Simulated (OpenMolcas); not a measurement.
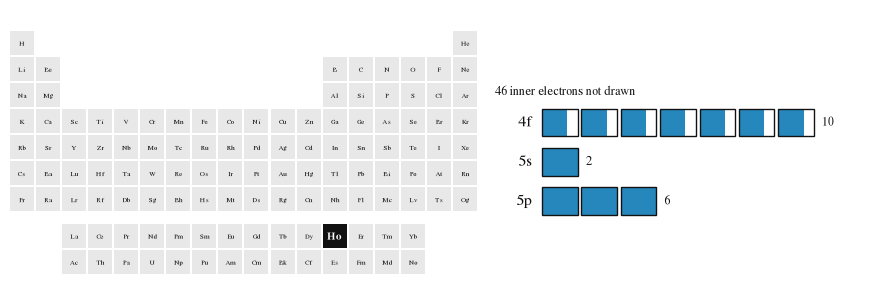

**Figure 1.** Left, the place of holmium in the periodic table; right, the outer shells of the leading configuration of the lowest level: a box for each of the 2l + 1 orbitals, shaded by the share of the shell that is filled, with the electron count at the right.

## Multiconfigurational calculation for Ho³⁺ (part 1 of 2)

Ho³⁺, among 12 point charges of −1 e at 2.77 Å, cuboctahedron (Oh), whose field is part of the energies. Computed at this level: state-averaged CASSCF, active space 10 electrons in the shell 4f, basis ANO-RCC-VDZP, DKH2 scalar Hamiltonian, spin-orbit coupling by RASSI with atomic mean-field integrals (OpenMolcas).

Input file:
```
&GATEWAY
Coord
1

Ho 0.0 0.0 0.0
Basis=ANO-RCC-VDZP
Group=XYZ
NoMove
AngMom=0.0 0.0 0.0
AMFI
XField
6 Angstrom 0
1.958686 1.958686 0.000000 -1.000000
1.958686 -1.958686 0.000000 -1.000000
0.000000 1.958686 1.958686 -1.000000
0.000000 1.958686 -1.958686 -1.000000
1.958686 0.000000 1.958686 -1.000000
1.958686 0.000000 -1.958686 -1.000000
&SEWARD
&RASSCF
FileOrb=start.orb
Symmetry=1
Spin=5
nActEl=10 0 0
Inactive=15 12
Ras2=0 7
CIRoot=35 35 1
SDav=35
CIMx=300
Iter=120 100
PrWF=0.3
OrbListing=Nothing
MaxOrb=0
>>> COPY $Project.JobIph JOB001
&RASSCF
FileOrb=start.orb
Symmetry=1
Spin=3
nActEl=10 0 0
Inactive=15 12
Ras2=0 7
CIRoot=162 162 1
SDav=210
CIMx=300
Iter=120 100
PrWF=0.3
OrbListing=Nothing
MaxOrb=0
CIOnly
>>> COPY $Project.JobIph JOB002
&RASSCF
FileOrb=start.orb
Symmetry=1
Spin=1
nActEl=10 0 0
Inactive=15 12
Ras2=0 7
CIRoot=162 162 1
SDav=196
CIMx=300
Iter=120 100
PrWF=0.3
OrbListing=Nothing
MaxOrb=0
CIOnly
>>> COPY $Project.JobIph JOB003
&RASSI
NrOfJobIphs=3 30 106 31
1 2 3 4 5 6 7 8 9 10 11 12 13 14 15 16 17 18 19 20 21 22 23 24 25 26 27
28 29 30
1 2 3 4 5 6 7 8 9 10 11 12 13 14 15 16 17 18 19 20 21 22 23 24 25 26 27
28 29 30 31 32 33 34 35 36 37 38 39 40 41 42 43 44 45 46 47 48 49 50 51
52 53 54 55 56 57 58 59 60 61 62 63 64 65 66 67 68 69 70 71 72 73 74 75
76 77 78 79 80 81 82 83 84 85 86 87 88 89 90 91 92 93 94 95 96 97 98 99
100 101 102 103 104 105 106
1 2 3 4 5 6 7 8 9 10 11 12 13 14 15 16 17 18 19 20 21 22 23 24 25 26 27
28 29 30 31
IphNames
JOB001
JOB002
JOB003
EJob
SpinOrbit
DIPRint=1.0
SOCoupling=1000.0
Subsets=2
Property=9
'ANGMOM' 1 'ANGMOM' 2 'ANGMOM' 3 'MLTPL  1' 1 'MLTPL  1' 2 'MLTPL  1' 3
'AMFI' 1 'AMFI' 2 'AMFI' 3
SOProperty=3
'ANGMOM' 1 'ANGMOM' 2 'ANGMOM' 3
```

The file start.orb holds starting orbitals from an earlier step. A driver script formed the levels outside the program, from RASSI's spin-orbit matrix and the active-space energies, averaged over the components of each term or state.

Command:
```bash
OMP_NUM_THREADS=1 MOLCAS_MEM=2252 MOLCAS_PROJECT=a pymolcas a.inp > a.log  # once for each step of the input, in one work folder
```

Output (extracts):
```
--- SEWARD ---
Basis set label: HO.ANO-RCC...7S6P4D2F1G.

      Electronic valence basis set:
      ------------------
      Associated Effective Charge  67.000000 au
      Associated Actual Charge     67.000000 au
      Nuclear Model: Point charge

      Shell  nPrim  nBasis  Cartesian Spherical Contaminant
         s      25       7        X
         p      22       6        X
         d      15       4                 X
         f      11       2                 X
         g       4       1                 X
                  Relativistic Douglas-Kroll-Hess integrals:
                    - DKH order of Hamiltonian: 2
                    - DKH order of Properties : 0
                  Atomic mean-field integrals
--- RASSCF ---
Wave function specifications:
      -----------------------------

      Number of closed shell electrons          54
      Number of electrons in active shells      10
      Max number of holes in RAS1 space          0
      Max nr of electrons in RAS3 space          0
      Number of inactive orbitals               27
      Number of active orbitals                  7
      Number of secondary orbitals              34
      Spin quantum number                      2.0
      State symmetry                             1
Orbital specifications:
      -----------------------

      Symmetry species                           1   2
                                                ag  au
      Frozen orbitals                            0   0
      Inactive orbitals                         15  12
      Active orbitals                            0   7
      RAS1 orbitals                              0   0
      RAS2 orbitals                              0   7
      RAS3 orbitals                              0   0
      Secondary orbitals                        21  13
      Deleted orbitals                           0   0
      Number of basis functions                 36  32
      Number of CSFs                            35
      Number of root(s) required                35
      Iter CI   SX   CI       RASSCF       Energy    max ROT     max BLB   max BLB  Level Ln srch  Step   QN
          iter iter root      energy       change     param      element    value   shift minimum  type update
 Nr of preliminary CI iterations:   1
      Total energies have been shifted. Add               -12000.00 au
        1   1    8    0  -610.21651273    0.00E+00   6.70E-02   18  31 2  3.15E-01*  0.00   0.00    SX    NO
        2   1    8    0  -610.25838073   -4.19E-02* -7.23E-02   16  29 2 -3.02E-01*  0.00   0.00    SX    NO
        3   1    8    0  -610.24815662    1.02E-02*  7.09E-02   18  31 2  3.28E-01*  0.00   0.00    SX    NO
        4   1    8    0  -610.25816226   -1.00E-02*  7.15E-02   16  29 2 -2.99E-01*  0.00   0.00    SX    NO
        5   1    8    0  -610.24680759    1.14E-02*  2.22E-02   16  29 2  3.32E-01*  0.00   0.49    LS   YES
        6   1    8    0  -610.34292596   -9.61E-02*  2.56E-02   16  29 2  1.28E-01*  0.00   1.64    SX   YES
        7   1    8    0  -610.34949691   -6.57E-03*  2.09E-02   16  29 2 -9.72E-02*  0.00   0.56    SX   YES
        8   1    8    0  -610.35193633   -2.44E-03*  1.85E-02   16  29 2  8.68E-02*  0.00   0.53    SX   YES
        9   1    8    0  -610.35369925   -1.76E-03*  1.67E-02   16  29 2 -7.54E-02*  0.00   0.53    SX   YES
       10   1    7    0  -610.35454157   -8.42E-04*  1.55E-02   16  29 2  7.10E-02*  0.00   0.52    SX   YES
        ...
       26   1    7    0  -610.35745982    7.77E-06*  7.68E-03   16  29 2  4.77E-02*  0.00   0.50    SX   YES
       27   1    7    0  -610.35946189   -2.00E-03*  2.26E-03   16  29 2 -1.98E-02*  0.00   0.70    QN   YES
       28   1    5    0  -610.35988676   -4.25E-04*  1.15E-05   11  24 2  7.34E-05   0.00   1.00    QN   YES
       29   1    4    0  -610.35988676   -4.80E-09  -1.48E-06   12  25 2  7.21E-06   0.00   1.12    QN   YES
      Convergence after 29 iterations
       30   1    4    0  -610.35988676   -5.82E-11  -1.48E-06   14  27 2  1.94E-07   0.00   1.12    QN   YES
      Natural orbitals and occupation numbers for root  1
      sym 2:   1.753329   1.839630   1.164730   1.832066   1.217311   1.159237   1.033696
      Natural orbitals and occupation numbers for root  2
      sym 2:   1.039632   1.736875   1.840975   1.809083   1.240918   1.155902   1.176614
      Natural orbitals and occupation numbers for root  3
      sym 2:   1.735547   1.155604   1.841326   1.242835   1.806903   1.040021   1.177764
::    RASSCF root number  1 Total energy: -12610.44100584
::    RASSCF root number  2 Total energy: -12610.44100584
::    RASSCF root number  3 Total energy: -12610.44100584
::    RASSCF root number  4 Total energy: -12610.44093194
::    RASSCF root number  5 Total energy: -12610.44091947
::    RASSCF root number  6 Total energy: -12610.44091947
::    RASSCF root number  7 Total energy: -12610.44091947
::    RASSCF root number  8 Total energy: -12610.44083495
::    RASSCF root number  9 Total energy: -12610.44083495
::    RASSCF root number 10 Total energy: -12610.44073366
::    RASSCF root number 11 Total energy: -12610.44073366
::    RASSCF root number 12 Total energy: -12610.44073366
::    RASSCF root number 13 Total energy: -12610.44063228
::    RASSCF root number 14 Total energy: -12610.35995795
::    RASSCF root number 15 Total energy: -12610.35995104
::    RASSCF root number 16 Total energy: -12610.35995104
::    RASSCF root number 17 Total energy: -12610.35995104
::    RASSCF root number 18 Total energy: -12610.35988737
::    RASSCF root number 19 Total energy: -12610.35979920
::    RASSCF root number 20 Total energy: -12610.35979920
::    RASSCF root number 21 Total energy: -12610.35979920
::    RASSCF root number 22 Total energy: -12610.31392976
::    RASSCF root number 23 Total energy: -12610.31370857
::    RASSCF root number 24 Total energy: -12610.31370857
::    RASSCF root number 25 Total energy: -12610.31370857
::    RASSCF root number 26 Total energy: -12610.31355012
::    RASSCF root number 27 Total energy: -12610.31355012
::    RASSCF root number 28 Total energy: -12610.31345881
::    RASSCF root number 29 Total energy: -12610.31345881
::    RASSCF root number 30 Total energy: -12610.31345881
--- RASSCF ---
Wave function specifications:
      -----------------------------

      Number of closed shell electrons          54
      Number of electrons in active shells      10
      Max number of holes in RAS1 space          0
      Max nr of electrons in RAS3 space          0
      Number of inactive orbitals               27
      Number of active orbitals                  7
      Number of secondary orbitals              34
      Spin quantum number                      1.0
      State symmetry                             1
Orbital specifications:
      -----------------------

      Symmetry species                           1   2
                                                ag  au
      Frozen orbitals                            0   0
      Inactive orbitals                         15  12
      Active orbitals                            0   7
      RAS1 orbitals                              0   0
      RAS2 orbitals                              0   7
      RAS3 orbitals                              0   0
      Secondary orbitals                        21  13
      Deleted orbitals                           0   0
      Number of basis functions                 36  32
      Number of CSFs                           210
      Number of root(s) required               162
      Iter CI   SX   CI       RASSCF       Energy    max ROT     max BLB   max BLB  Level Ln srch  Step   QN
          iter iter root      energy       change     param      element    value   shift minimum  type update
 Nr of preliminary CI iterations:   1
        1   1    0    0-12610.24985401    0.00E+00   0.00E+00   16  29 2 -1.04E-02*  0.00   0.00    SX    NO
      Natural orbitals and occupation numbers for root  1
      sym 2:   1.401484   1.463558   1.443997   1.443997   1.443997   1.401483   1.401484
      Natural orbitals and occupation numbers for root  2
      sym 2:   1.415504   1.455289   1.402073   1.474769   1.420681   1.429074   1.402610
      Natural orbitals and occupation numbers for root  3
      sym 2:   1.454717   1.402338   1.475214   1.416050   1.420385   1.429170   1.402125
::    RASSCF root number  1 Total energy: -12610.34443989
::    RASSCF root number  2 Total energy: -12610.34443076
::    RASSCF root number  3 Total energy: -12610.34443076
::    RASSCF root number  4 Total energy: -12610.34443076
::    RASSCF root number  5 Total energy: -12610.34442513
::    RASSCF root number  6 Total energy: -12610.34442513
::    RASSCF root number  7 Total energy: -12610.34442513
::    RASSCF root number  8 Total energy: -12610.34441650
::    RASSCF root number  9 Total energy: -12610.34441650
::    RASSCF root number 10 Total energy: -12610.34440424
::    RASSCF root number 11 Total energy: -12610.34440424
::    RASSCF root number 12 Total energy: -12610.34440424
::    RASSCF root number 13 Total energy: -12610.34438638
::    RASSCF root number 14 Total energy: -12610.34438638
::    RASSCF root number 15 Total energy: -12610.34438638
::    RASSCF root number 16 Total energy: -12610.31759252
::    RASSCF root number 17 Total energy: -12610.31759252
::    RASSCF root number 18 Total energy: -12610.31759252
::    RASSCF root number 19 Total energy: -12610.31758828
::    RASSCF root number 20 Total energy: -12610.31758828
::    RASSCF root number 21 Total energy: -12610.31746808
::    RASSCF root number 22 Total energy: -12610.31746808
::    RASSCF root number 23 Total energy: -12610.31746808
::    RASSCF root number 24 Total energy: -12610.31744606
::    RASSCF root number 25 Total energy: -12610.31744606
::    RASSCF root number 26 Total energy: -12610.31744606
::    RASSCF root number 27 Total energy: -12610.30738167
::    RASSCF root number 28 Total energy: -12610.30735106
::    RASSCF root number 29 Total energy: -12610.30735106
::    RASSCF root number 30 Total energy: -12610.30735106
--- RASSCF ---
Wave function specifications:
      -----------------------------

      Number of closed shell electrons          54
      Number of electrons in active shells      10
      Max number of holes in RAS1 space          0
      Max nr of electrons in RAS3 space          0
      Number of inactive orbitals               27
      Number of active orbitals                  7
      Number of secondary orbitals              34
      Spin quantum number                      0.0
      State symmetry                             1
Orbital specifications:
      -----------------------

      Symmetry species                           1   2
                                                ag  au
      Frozen orbitals                            0   0
      Inactive orbitals                         15  12
      Active orbitals                            0   7
      RAS1 orbitals                              0   0
      RAS2 orbitals                              0   7
      RAS3 orbitals                              0   0
      Secondary orbitals                        21  13
      Deleted orbitals                           0   0
      Number of basis functions                 36  32
      Number of CSFs                           196
      Number of root(s) required               162
      Iter CI   SX   CI       RASSCF       Energy    max ROT     max BLB   max BLB  Level Ln srch  Step   QN
          iter iter root      energy       change     param      element    value   shift minimum  type update
 Nr of preliminary CI iterations:   1
        1   1    0    0-12610.16824683    0.00E+00   0.00E+00   16  29 2 -1.77E-02*  0.00   0.00    SX    NO
      Natural orbitals and occupation numbers for root  1
      sym 2:   1.247162   1.703726   1.637004   1.670229   1.349871   1.260643   1.131365
      Natural orbitals and occupation numbers for root  2
      sym 2:   1.754672   1.178758   1.467925   1.434630   1.703726   1.165347   1.294942
      Natural orbitals and occupation numbers for root  3
      sym 2:   1.799121   1.176616   1.701336   1.430680   1.416886   1.304098   1.171263
::    RASSCF root number  1 Total energy: -12610.28554011
::    RASSCF root number  2 Total energy: -12610.28554011
::    RASSCF root number  3 Total energy: -12610.28553366
::    RASSCF root number  4 Total energy: -12610.28553366
::    RASSCF root number  5 Total energy: -12610.28553366
::    RASSCF root number  6 Total energy: -12610.28544684
::    RASSCF root number  7 Total energy: -12610.28544448
::    RASSCF root number  8 Total energy: -12610.28544448
::    RASSCF root number  9 Total energy: -12610.28544448
::    RASSCF root number 10 Total energy: -12610.28541246
::    RASSCF root number 11 Total energy: -12610.28541246
::    RASSCF root number 12 Total energy: -12610.28541246
::    RASSCF root number 13 Total energy: -12610.28538553
::    RASSCF root number 14 Total energy: -12610.28538553
::    RASSCF root number 15 Total energy: -12610.28533516
::    RASSCF root number 16 Total energy: -12610.28533516
::    RASSCF root number 17 Total energy: -12610.28533516
::    RASSCF root number 18 Total energy: -12610.26793703
::    RASSCF root number 19 Total energy: -12610.26793703
::    RASSCF root number 20 Total energy: -12610.26778732
::    RASSCF root number 21 Total energy: -12610.26778732
::    RASSCF root number 22 Total energy: -12610.26778732
::    RASSCF root number 23 Total energy: -12610.25445885
::    RASSCF root number 24 Total energy: -12610.25445885
::    RASSCF root number 25 Total energy: -12610.25445885
::    RASSCF root number 26 Total energy: -12610.25431790
::    RASSCF root number 27 Total energy: -12610.25431790
::    RASSCF root number 28 Total energy: -12610.25421870
::    RASSCF root number 29 Total energy: -12610.25421870
::    RASSCF root number 30 Total energy: -12610.25421870
```

(Continued in part 2.) Outcome of the run: converged.

Time and hardware: the OpenMolcas run behind this took 53 s (wall time) on one thread (processor not recorded).
